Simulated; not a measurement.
# FeNi (P4/mmm): the volume at zero pressure, part 2 of 4

Aim: the volume at which the pressure of FeNi (P4/mmm) vanishes.

DFT r²SCAN, scalar-relativistic, plane waves, PAW.

### 3 Another level, run 2

input.yaml reads:

```yaml
crystal:
  lattice:
    - [2.5194228868, 0.0, 0.0]
    - [0.0, 2.5194228868, 0.0]
    - [0.0, 0.0, 3.5710095967]
  atoms:
    - { symbol: Fe, position: [0.0, 0.0, 0.0], spin: 2.5 }
    - { symbol: Ni, position: [0.5, 0.5, 0.5], spin: 0.8 }
basis:
  ecutwfc: 500
  ecutrho_ratio: 4
kpoints:
  mp_grid: { grid: [18, 18, 12] }
hamiltonian:
  xc: r2scan
scf:
  occupations: { method: gaussian, width: 0.05 }
output:
  forces: true
  stress: true
  eigenvalues: true
  populations: true
magnetization:
  spin_polarized: true
relax:
  f_tol: 0.02
  max_steps: 40
  cell: { stress_tol: 0.2, fix: [volume] }
```

Run with:

```console
dft run input.yaml --threads 1 --pin off --max-ram 2560MiB --backend cpu --events-out ev --progress --plain --runs-dir out
```

Log:

```text
Warning: RAYON_NUM_THREADS=1 ignored (pool sized by the plan → 1); use --threads N
Engine: dft, x86_64-unknown-linux-gnu
Pseudopotentials: kind: paw
Pseudopotential: Fe, paw, valence charge 16, recommended cutoff 500 eV (meta_gga), Fe.paw
Pseudopotential: Ni, paw, valence charge 18, recommended cutoff 500 eV (meta_gga), Ni.paw
Functional definition: r2SCAN
  parameter k0 = 0.174
  parameter k1 = 0.065
  parameter a1 = 4.9479
  exchange = r2scan_x(k0 = k0, k1 = k1, a1 = a1)
  correlation = r2scan_c
Crystal: 2 atoms, lattice volume = 22.667 Å³
Basis set: ecut = 500 eV, 585 PW (Γ), exchange–correlation on 80×80×108 points (64 copies of the dense FFT grid, shifted against one another)
Bands: 23, of which v1, the nominal top of the filled ones, is band 17 counted from 1 (16 counted from 0)
Symmetry: 16 space group operations
Space group: P4/mmm (ITA 123), of the structure as read, at distance tolerance 2.8e-5 Å
Magnetic group: BNS 123.339 (UNI 999), of the structure as read, at distance tolerance 2.8e-5 Å
k-points: 385 of 3888
Non-local potential: Fe, projectors of the file, l = 0: 3, l = 1: 2, l = 2: 3, l = 3: 1
Non-local potential: Ni, projectors of the file, l = 0: 3, l = 1: 2, l = 2: 3, l = 3: 1
PAW form: soft (Blöchl's): semilocal exchange-correlation on the pseudo side does not see the compensation charge
PAW frozen core: Fe, regenerated for the run's functional (the file was generated under x = pbe(κ = 0.804, μ = 0.2195149727645171), c = pbe(β = 0.06672455060314922))
PAW frozen core: Ni, regenerated for the run's functional (the file was generated under x = pbe(κ = 0.804, μ = 0.2195149727645171), c = pbe(β = 0.06672455060314922))
PAW one-centre angular grid: Fe, 590 points (default); XC on 160 Gauss nodes
PAW one-centre angular grid: Ni, 590 points (default); XC on 160 Gauss nodes
Initial density: superposition of atomic densities (chi_scale 0.1, normalization cell)
Starting moments: Σ|m| = 3.3 μB on 2 of 2 sites
Initial wavefunctions: pseudopotential atomic-orbital guess
Functional: x = r2scan, c = r2scan; τ floored in thin density (d = 2e-4 eV/Å³)
SCF iter   1: F=—  HF=-10329.987214 eV  |F-HF|=—  |Δ(HF+E_count)|=         —  Δρ=9.31e-2 (↑9.70e-3 ↓9.31e-2)  dr2=1.35e0  dr2_τ=1.26e-2  dr2_m=4.44e-1  M=3.415 μB ∫|m|=3.586 μB  β_m=1.00  ethr=3.10e-3  ⟨swp⟩=5.1  Hψ=68202  notcnv=0
Mixer restart at iter 1: flushing history
preconditioner: auto → none  [metal: Δε(μ)=0.002 eV  Ē_g=9.304 eV  σ=0.050 eV  W_gap=0.02  n_scr=6 (ndim 8)  ℏωp=33.1 eV  f_vac=0.000  D(μ)=1.33/eV (n_scr^D=14)  sad-step TF]
SCF iter   2: F=—  HF=-10329.819115 eV  |F-HF|=—  |Δ(HF+E_count)|=   1.68e-1  Δρ=3.31e-2 (↑1.64e-2 ↓3.31e-2)  dr2=2.26e-1  dr2_τ=6.83e-3  dr2_m=6.67e-2  M=3.455 μB ∫|m|=3.799 μB  β_m=1.00  ethr=3.10e-3  ⟨swp⟩=3.2  Hψ=37573  notcnv=0  defer=1057  κ⁻¹=1.0e0(r=1)
SCF iter   3: F=—  HF=-10330.568130 eV  |F-HF|=—  |Δ(HF+E_count)|=         —  Δρ=2.54e-2 (↑2.54e-2 ↓1.51e-2)  dr2=3.60e-2  dr2_τ=9.09e-4  dr2_m=6.76e-2  M=3.602 μB ∫|m|=4.064 μB  β_m=1.00  ethr=6.64e-4  ⟨swp⟩=3.1  Hψ=31835  notcnv=0  defer=1058
Mixer restart at iter 3: flushing history
SCF iter   4: F=—  HF=-10330.805254 eV  |F-HF|=—  |Δ(HF+E_count)|=   2.37e-1  Δρ=1.64e-2 (↑1.00e-2 ↓1.64e-2)  dr2=8.34e-2  dr2_τ=3.76e-4  dr2_m=5.66e-3  M=3.590 μB ∫|m|=4.089 μB  β_m=1.00  ethr=1.06e-4  ⟨swp⟩=2.9  Hψ=37975  notcnv=0  defer=1053  κ⁻¹=1.0e0(r=1)
SCF iter   5: F=—  HF=-10330.954152 eV  |F-HF|=—  |Δ(HF+E_count)|=   1.49e-1  Δρ=7.32e-3 (↑7.19e-3 ↓7.32e-3)  dr2=1.72e-2  dr2_τ=2.70e-4  dr2_m=5.91e-4  M=3.583 μB ∫|m|=4.095 μB  β_m=1.00  ethr=1.06e-4  ⟨swp⟩=2.4  Hψ=28186  notcnv=0  defer=1052  κ⁻¹=5.8e-2(r=2)
SCF iter   6: F=—  HF=-10331.195225 eV  |F-HF|=—  |Δ(HF+E_count)|=   2.41e-1  Δρ=7.35e-3 (↑5.11e-3 ↓7.35e-3)  dr2=1.85e-2  dr2_τ=1.40e-4  dr2_m=5.44e-4  M=3.567 μB ∫|m|=4.099 μB  β_m=1.00  ethr=5.05e-5  ⟨swp⟩=2.5  Hψ=36605  notcnv=0  defer=1052  κ⁻¹=4.1e-3(r=3)
SCF iter   7: F=—  HF=-10331.381989 eV  |F-HF|=—  |Δ(HF+E_count)|=   1.87e-1  Δρ=3.09e-3 (↑1.73e-3 ↓3.09e-3)  dr2=3.72e-3  dr2_τ=2.32e-5  dr2_m=1.54e-4  M=3.545 μB ∫|m|=4.098 μB  β_m=1.00  ethr=5.05e-5  ⟨swp⟩=2.9  Hψ=38189  notcnv=0  defer=1052  κ⁻¹=1.1e-3(r=4)
SCF iter   8: F=—  HF=-10331.388598 eV  |F-HF|=—  |Δ(HF+E_count)|=   6.61e-3  Δρ=1.52e-3 (↑8.88e-4 ↓1.52e-3)  dr2=8.87e-4  dr2_τ=3.85e-6  dr2_m=5.50e-5  M=3.541 μB ∫|m|=4.091 μB  β_m=1.00  ethr=1.09e-5  ⟨swp⟩=1.8  Hψ=26075  notcnv=0  defer=1049  κ⁻¹=2.3e-4(r=5)
SCF iter   9: F=—  HF=-10331.390297 eV  |F-HF|=—  |Δ(HF+E_count)|=   1.70e-3  Δρ=2.39e-4 (↑2.14e-4 ↓2.39e-4)  dr2=1.88e-5  dr2_τ=2.34e-7  dr2_m=4.12e-7  M=3.538 μB ∫|m|=4.087 μB  β_m=1.00  ethr=2.61e-6  ⟨swp⟩=2.3  Hψ=29778  notcnv=0  defer=1053  κ⁻¹=1.2e-4(r=6)
SCF iter  10: F=—  HF=-10331.390432 eV  |F-HF|=—  |Δ(HF+E_count)|=   1.35e-4  Δρ=1.97e-4 (↑8.58e-5 ↓1.97e-4)  dr2=1.19e-5  dr2_τ=4.08e-8  dr2_m=1.49e-6  M=3.538 μB ∫|m|=4.087 μB  β_m=1.00  ethr=5.52e-8  ⟨swp⟩=2.2  Hψ=31560  notcnv=0  defer=1053  κ⁻¹=7.8e-6(r=7)
SCF iter  11: F=—  HF=-10331.390518 eV  |F-HF|=—  |Δ(HF+E_count)|=   8.54e-5  Δρ=1.70e-4 (↑5.50e-5 ↓1.70e-4)  dr2=7.89e-6  dr2_τ=2.09e-8  dr2_m=1.35e-6  M=3.538 μB ∫|m|=4.086 μB  β_m=1.00  ethr=3.51e-8  ⟨swp⟩=2.2  Hψ=29626  notcnv=0  defer=1053  κ⁻¹=6.1e-7(r=8)
SCF iter  12: F=—  HF=-10331.390572 eV  |F-HF|=—  |Δ(HF+E_count)|=   5.44e-5  Δρ=3.09e-5 (↑1.21e-5 ↓3.09e-5)  dr2=1.71e-7  dr2_τ=1.15e-9  dr2_m=4.19e-8  M=3.537 μB ∫|m|=4.085 μB  β_m=1.00  ethr=2.32e-8  ⟨swp⟩=2.0  Hψ=30775  notcnv=0  defer=1053  κ⁻¹=7.1e-7(r=8)
SCF iter  13: F=—  HF=-10331.390574 eV  |F-HF|=—  |Δ(HF+E_count)|=   2.22e-6  Δρ=1.03e-5 (↑1.03e-5 ↓1.00e-5)  dr2=1.75e-8  dr2_τ=4.18e-10  dr2_m=3.05e-9  M=3.537 μB ∫|m|=4.085 μB  β_m=1.00  ethr=5.02e-10  ⟨swp⟩=2.2  Hψ=31063  notcnv=0  defer=1053  κ⁻¹=8.4e-7(r=8)
SCF iter  14: F=—  HF=-10331.390575 eV  |F-HF|=—  |Δ(HF+E_count)|=   5.12e-7  Δρ=1.42e-5 (↑9.10e-6 ↓1.42e-5)  dr2=9.48e-8  dr2_τ=2.35e-10  dr2_m=2.20e-9  M=3.537 μB ∫|m|=4.085 μB  β_m=1.00  ethr=5.15e-11  ⟨swp⟩=6.2  Hψ=79706  notcnv=0  κ⁻¹=1.4e-7(r=8)
SCF iter  15: F=-10331.390575 eV  HF=-10331.390575 eV  |F-HF|=2.81e-8  |Δ(HF+E_count)|=   1.55e-7  Δρ=1.06e-5 (↑3.83e-6 ↓1.06e-5)  dr2=2.51e-8  dr2_τ=1.15e-10  dr2_m=3.80e-9  M=3.537 μB ∫|m|=4.085 μB  ethr=5.15e-11  ⟨swp⟩=4.2  Hψ=59778  notcnv=0
SCF 1 converged in 15 iterations: F = -10331.390575 eV  dr2 = 2.51e-8
relax step   1: F+E_penalty+E_count = -10331.39057499 eV  Δ(F+E_penalty+E_count) = +0.000e0 eV  max|allowed force component| = 9.861e-32 eV/Å  Δτ_max = 0.0000 Å  P = -3.060 GPa  Ω = 22.667 Å³  fix = [volume]  reactions: volume -3.060 GPa  (15 SCF iters, dr2 threshold 1.00e-7 eV, accepted)
[... 13 lines left out ...]
relax step   2: F+E_penalty+E_count = -10331.39087836 eV  Δ(F+E_penalty+E_count) = -3.034e-4 eV  max|allowed force component| = 9.861e-32 eV/Å  Δτ_max = 0.0000 Å  P = -3.065 GPa  Ω = 22.667 Å³  energy of the carried Pulay correction = +2.404e-6 eV  fix = [volume]  reactions: volume -3.065 GPa  (7 SCF iters, dr2 threshold 2.00e-7 eV, accepted)
[... 12 lines left out ...]
relax step   3: F+E_penalty+E_count = -10331.39106040 eV  Δ(F+E_penalty+E_count) = -1.820e-4 eV  max|allowed force component| = 6.705e-30 eV/Å  Δτ_max = 0.0000 Å  P = -3.075 GPa  Ω = 22.667 Å³  energy of the carried Pulay correction = +6.157e-6 eV  fix = [volume]  reactions: volume -3.075 GPa  (8 SCF iters, dr2 threshold 2.00e-7 eV, accepted)
[... 15 lines left out ...]
relax step   4: F+E_penalty+E_count = -10331.39106244 eV  Δ(F+E_penalty+E_count) = -2.041e-6 eV  max|allowed force component| = 9.762e-30 eV/Å  Δτ_max = 0.0000 Å  P = -3.075 GPa  Ω = 22.667 Å³  fix = [volume]  reactions: volume -3.075 GPa  stress off target by 4.87e-3 GPa on what of the cell is left free  SCF on the basis re-selected at this cell (its energy is not comparable with the rows above)  (11 SCF iters)
basis re-selected at this cell: Δ(F+E_penalty+E_count) = -2.041e-6 eV, ΔP = -0.001 GPa vs the last step (what re-selecting the basis moved, of the pressure what is left beyond the Pulay correction that the steps carried, after the strain that the cell walked since its last selection, with what the two solves' SCF thresholds leave and, on support functions, any second-order correction that the steps lacked; it is no measure of the basis error at this ecutwfc). This SCF's stress stands 4.87e-3 GPa from its target on what of the cell is left free (relax.cell.stress_tol is 2.00e-1 GPa) and its largest allowed force component is 9.76e-30 eV/Å (relax.f_tol is 2.00e-2 eV/Å): within both
SCF converged after 11 iterations
Stability not checked: this state was not tested for a lower state beside it, because the mixer in use, unlike msr1, does not test its closes by its own steps (another_mixer; see scf.mixing.algorithm and scf.lower_state_search)
Magnetization: 3.5372 μB (18.7686 up, 15.2314 down)
Absolute magnetization: 4.0865 μB (∫|ρ↑−ρ↓|, with the PAW one-centre terms)
Spin contamination: 0.1624 ħ² per cell (⟨S²⟩ above its minimum at these occupations)
Per-site moments (μB) at R_I (Å): [(2.969869734153779, 1.0389815477976958), (0.7627737877988302, 1.0389815477976958)]
Free energy (F): -10331.391062 eV
Harris-Foulkes:  -10331.391062 eV  (|F-HF|=1.07e-10)
Internal energy: -10331.389995 eV  (E = F + TS)
E sigma→0 (E₀):  -10331.390529 eV
Entropy (-TS):   -0.001067 eV (-0.534 meV/atom)
Fermi energy:    18.123573 eV
--- Per-component energies (eV) ---
  E_band       = -557.527015
  E_kinetic    = 629.466150
  E_local      = -5592.267454  (includes V_loc(G=0)·N_el)
  E_nonlocal   = 862.983922
  E_hartree    = 2343.659834
  E_xc         = -191.597768
  E_vxc        = -284.643235  (∫ρ·V_xc dr)
  E_paw        = -3022.897595  (= ΣΔE_a)
  E_vpaw       = -881.255441  (= ΣTr[D̂ρ^β])
  E_aug_tail   = 0.000464  (compensation charges beyond the density's cutoff)
  E_vtau       = 20.869164  (kinetic-family band-sum trace: ∫τ·v_τ [+ j·A + Jᵃ·Aᵃ] dr)
  E_ewald      = -5360.148006
  E_core_change = -0.589544  (= ΣΔE_core)
  E_smearing   = -0.001067  (= −TS)
  E_closure    = 0.000000  (closes the sum)
  Σ components = -10331.391062   (vs F -10331.391062, Δ=0.00e0)
--- Forces (eV/Å), atoms counted from 1 ---
  atom   1  Fe    -0.00000000    -0.00000000     0.00000000
  atom   2  Ni     0.00000000     0.00000000     0.00000000
  max |Σ_I F_I| component: 1.83e-29 eV/Å
--- Stress (GPa, compression-positive) ---
       -3.072999       0.000000       0.000000
        0.000000      -3.072999       0.000000
        0.000000       0.000000      -3.080302
  P = ⅓ Tr σ = -3.0754 GPa (-30.754 kbar)
--- Band table (eV; the first three rows and the last of 770) ---
  k-point 0 ↑: bands = ["-89.6045", "-74.6470", "-48.5000", "-48.4513", "-48.4513", "-39.4809", "-39.1346", "-39.1346", "8.8213", "12.3423", "13.0026", "14.8512", "14.8512", "14.9644", "15.8052", "15.8934", "16.9239", "17.0652", "17.0652", "20.5420", "27.3687", "32.7978", "32.7978"]
  k-point 1 ↑: bands = ["-89.6045", "-74.6470", "-48.4999", "-48.4513", "-48.4513", "-39.4814", "-39.1346", "-39.1346", "8.9149", "12.3626", "13.0303", "14.8766", "14.8766", "14.9312", "15.8138", "15.8625", "16.9144", "17.0181", "17.0181", "20.0282", "28.0216", "32.9428", "32.9428"]
  k-point 2 ↑: bands = ["-89.6045", "-74.6470", "-48.4999", "-48.4512", "-48.4512", "-39.4826", "-39.1347", "-39.1347", "9.1925", "12.4131", "13.1112", "14.8349", "14.9516", "14.9516", "15.7731", "15.8382", "16.8845", "16.8845", "16.8876", "18.8792", "29.5909", "33.3682", "33.3682"]
  k-point 384 ↓: bands = ["-88.1802", "-70.0858", "-47.1579", "-47.1579", "-47.1222", "-34.9472", "-34.9472", "-34.8351", "14.4773", "15.4098", "15.4098", "15.6954", "16.5130", "16.5130", "17.5209", "18.8856", "19.9604", "20.7852", "26.3464", "26.3464", "26.6255", "26.6255", "28.2823"]
--- Relaxed structure (3 steps of the walk, 3 accepted, 1 SCFs on fresh bases) ---
  F+E_penalty+E_count = -10331.39106244 eV   max|allowed force component| = 9.762e-30 eV/Å   (the final SCF, on the basis selected at the relaxed cell)
  cell:  # Å, volume = 22.6670 Å³
    - [2.5264962147822216, -4.286312643433642e-35, 0.0]
    - [-4.286312643433642e-35, 2.5264962147822216, 0.0]
    - [0.0, 0.0, 3.5510423679563696]
  atoms:
    - { symbol: Fe, position: [-1.1944265307250622e-36, 2.9860663268051876e-37, 0.0] }
    - { symbol: Ni, position: [0.5, 0.5, 0.5] }
--- Löwdin populations: 2 sites ---
  site symbol       q [e]    m [muB]
     0     Fe     15.6990     2.9858
     1     Ni     17.8075     0.7476
  spilling = 0.014516 (of n_electrons = 34.000000)
```

It took 3.4 min on 1 thread of AMD EPYC 7B13 (Zen 3), shared host; peak memory 0.79 GiB.

Step by step:

| step | energy from step 1 (meV/atom) | largest force component (eV/Å) | pressure (GPa) | volume (Å³/atom) |
| --- | --- | --- | --- | --- |
| 1 | 0.0 | 0.000 | -3.06 | 11.333 |
| 2 | -0.2 | 0.000 | -3.07 | 11.333 |
| 3 | -0.2 | 0.000 | -3.07 | 11.333 |
| 4 | -0.2 | 0.000 | -3.08 | 11.333 |

Step 1 is the start. Step 4 repeats the geometry before it on a plane-wave basis chosen anew for the final cell, which leaves the energy as it was.

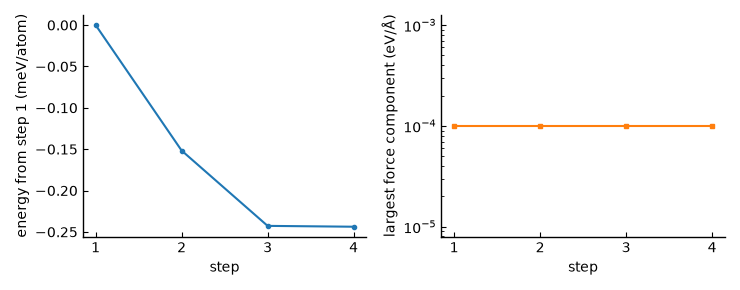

Energy and largest force along the relaxation.

Read off: volume 11.333 Å³/atom, pressure -3.08 GPa, no gap, moments in the atoms' spheres Fe 2.97; Ni 0.76 μB.

(Part 2 of 4 ends here.)
